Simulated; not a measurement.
# SnAs: 5 runs along one coordinate

System: SnAs (2 atoms in the cell).
Method: Kohn-Sham DFT of a periodic cell, PBEsol, built-in PAW, no spin polarisation.

The 5 runs differ only in the geometry, by a strain of the cell at fixed fractional positions. Against run 3, the strain is εxy = η. The structure derives from an entry of the Crystallography Open Database.

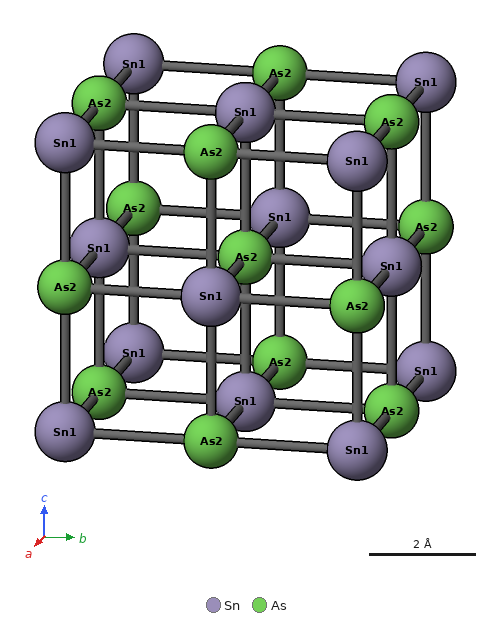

Figure 1. The structure of run 3 (ball-and-stick view of the cell 4 times as large as that of the calculation, set on its symmetry axes, seen slightly off an axis; atoms are numbered from 1 in the order of the input).

## Input of run 3
```yaml
crystal:
  lattice:
    - [0.0, 2.8405, 2.8405]
    - [2.8405, 0.0, 2.8405]
    - [2.8405, 2.8405, 0.0]
  atoms:
    - { symbol: Sn, position: [0.0, 0.0, 0.0] }
    - { symbol: As, position: [0.5, 0.5, 0.5] }
hamiltonian:
  xc: pbesol
  pseudopotentials: { kind: paw }
kpoints:
  mp_grid: { grid: [7, 7, 7] }
scf:
  occupations: { method: fermi_dirac, width: 0.05 }
output:
  forces: true
  stress: true
  eigenvalues: true
  write_density: true
  write_potential: true
  elf: true
  volumetric_format: npy
```

Command:
```bash
dft run input.yaml --threads 2 --pin off --max-ram 5632MiB --backend cpu --events-out ev --progress --plain --runs-dir out
```

Lattice vectors (Å) and fractional positions of run 3:
```
   0.000000    2.840500    2.840500
   2.840500    0.000000    2.840500
   2.840500    2.840500    0.000000
Sn  0.000000  0.000000  0.000000
As  0.500000  0.500000  0.500000
```

Run 2 differs from it as follows:
```diff
-    - [0.0, 2.8405, 2.8405]
-    - [2.8405, 0.0, 2.8405]
-    - [2.8405, 2.8405, 0.0]
+    - [-0.0142025, 2.8405, 2.8405]
+    - [2.8405, -0.0142025, 2.8405]
+    - [2.8262975, 2.8262975, 0.0]
```

## Results, with one run withheld

| run | strain parameter η (%) | free energy per atom, from the lowest run given (meV) | pressure (GPa) |
| --- | --- | --- | --- |
| 1 | −1.0000 | 0.53 | 1.28 |
| 2 | −0.5000 | ? | ? |
| 3 | 0.0000 | 0.00 | 1.28 |
| 4 | 1.0000 | 0.53 | 1.28 |
| 5 | 2.0000 | 2.77 | 1.29 |

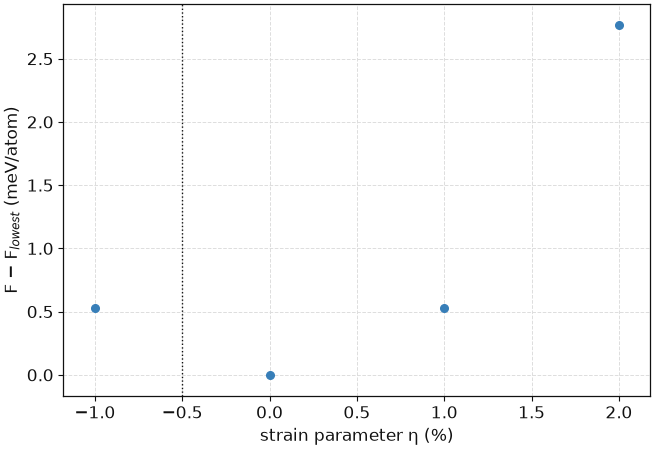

Figure 2. Free energy per atom of the runs given; the dotted line marks run 2.

Estimate the energy of run 2 from the others.

A quadratic polynomial in the coordinate, fitted to the 4 runs given, misses them by at most 0.10 meV per atom. With x = η − 0.5000, it reads F = 0.091875 + 0.725 x + 0.6925 x² (meV per atom). At run 2 it gives 0.06 meV per atom, and the run itself gives 0.10. The fit has its minimum at η = −0.0235 %.

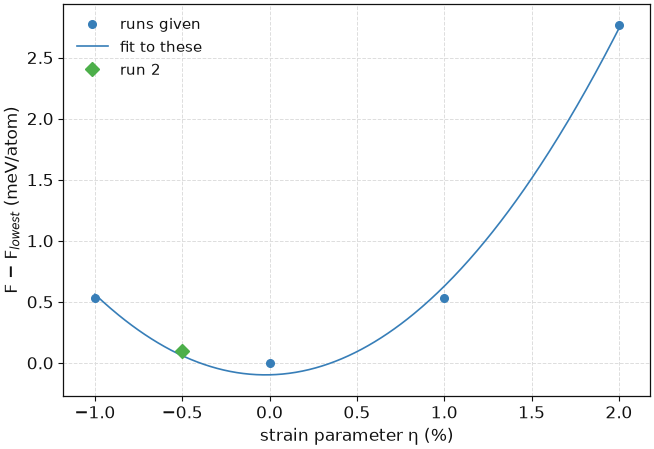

Figure 3. The fit and the withheld run.

## Output, shortened to warnings, some set-up lines, iterations and results (run 2)
```
Basis set: ecut = 420 eV, 893 PW (Γ), exchange–correlation on 54×54×54 points (8 copies of the dense FFT grid, shifted against one another)
Symmetry: 8 space group operations
k-points: 64 of 343
Initial density: superposition of atomic densities (neutral atoms: chi_scale 0, normalization atom), corrected by the library's trained network
[...]
SCF iter   1: F=—  HF=-10762.941986 eV  |F-HF|=—  |Δ(HF+E_count)|=         —  Δρ=3.03e-3  dr2=6.12e-3  ethr=1.77e-3  ⟨swp⟩=6.0  Hψ=5995  notcnv=0
SCF iter   2: F=—  HF=-10762.939004 eV  |F-HF|=—  |Δ(HF+E_count)|=   2.98e-3  Δρ=1.85e-3  dr2=2.17e-3  ethr=2.11e-5  ⟨swp⟩=2.5  Hψ=2578  notcnv=0
SCF iter   3: F=—  HF=-10762.938432 eV  |F-HF|=—  |Δ(HF+E_count)|=   5.72e-4  Δρ=6.00e-4  dr2=2.63e-4  ethr=7.47e-6  ⟨swp⟩=2.6  Hψ=2140  notcnv=0
SCF iter   4: F=—  HF=-10762.938368 eV  |F-HF|=—  |Δ(HF+E_count)|=   6.41e-5  Δρ=2.78e-4  dr2=3.27e-5  ethr=9.07e-7  ⟨swp⟩=2.2  Hψ=2138  notcnv=0
SCF iter   5: F=—  HF=-10762.938373 eV  |F-HF|=—  |Δ(HF+E_count)|=   4.67e-6  Δρ=7.69e-5  dr2=3.73e-6  ethr=1.13e-7  ⟨swp⟩=2.0  Hψ=1817  notcnv=0
SCF iter   6: F=—  HF=-10762.938374 eV  |F-HF|=—  |Δ(HF+E_count)|=   6.80e-7  Δρ=4.73e-5  dr2=6.73e-7  ethr=1.28e-8  ⟨swp⟩=2.1  Hψ=2101  notcnv=0
SCF iter   7: F=-10762.938373 eV  HF=-10762.938373 eV  |F-HF|=3.78e-8  |Δ(HF+E_count)|=   4.57e-7  Δρ=1.04e-5  dr2=5.24e-8  ethr=3.45e-10  ⟨swp⟩=6.0  Hψ=7387  notcnv=0
SCF 1 converged in 7 iterations: F = -10762.938373 eV  dr2 = 5.24e-8
SCF converged after 7 iterations
Free energy (F): -10762.938373 eV
Harris-Foulkes:  -10762.938373 eV  (|F-HF|=3.78e-8)
Internal energy: -10762.930869 eV  (E = F + TS)
E sigma→0 (E₀):  -10762.934621 eV
Entropy (-TS):   -0.007504 eV (-3.752 meV/atom)
Fermi energy:    11.312354 eV
--- Per-component energies (eV) ---
  E_band       = -291.837385
  E_kinetic    = 291.141344
  E_local      = -2443.334660  (includes V_loc(G=0)·N_el)
  E_nonlocal   = -698.702921
  E_hartree    = 1429.912128
  E_xc         = -458.650109
  E_vxc        = -177.111765  (∫ρ·V_xc dr)
  E_paw        = -5858.178362  (= ΣΔE_a)
  E_vpaw       = -123.663804  (= ΣTr[D̂ρ^β])
  E_aug_tail   = 0.000007  (compensation charges beyond the density's cutoff)
  E_ewald      = -3026.369563
  E_core_change = 1.251268  (= ΣΔE_core)
  E_smearing   = -0.007504  (= −TS)
  E_closure    = -0.000000  (closes the sum)
  Σ components = -10762.938373   (vs F -10762.938373, Δ=0.00e0)
--- Forces (eV/Å), atoms counted from 1 ---
  atom   1  Sn    -0.00000000    -0.00000000     0.00000000
  atom   2  As     0.00000000     0.00000000     0.00000000
  max |Σ_I F_I| component: 1.58e-30 eV/Å
--- Stress (GPa, compression-positive) ---
        1.287525       0.161962      -0.000000
        0.161962       1.287525       0.000000
       -0.000000       0.000000       1.266345
  P = ⅓ Tr σ = 1.2805 GPa (12.805 kbar)
```

Time and hardware: 5 timed runs behind this (PBEsol single point; inputs of 2 atoms) needed 1 to 2.7 s of wall time each (median 2.4 s), on 2 threads of Arm Neoverse V1. The hosts were shared, and the program was a development build.
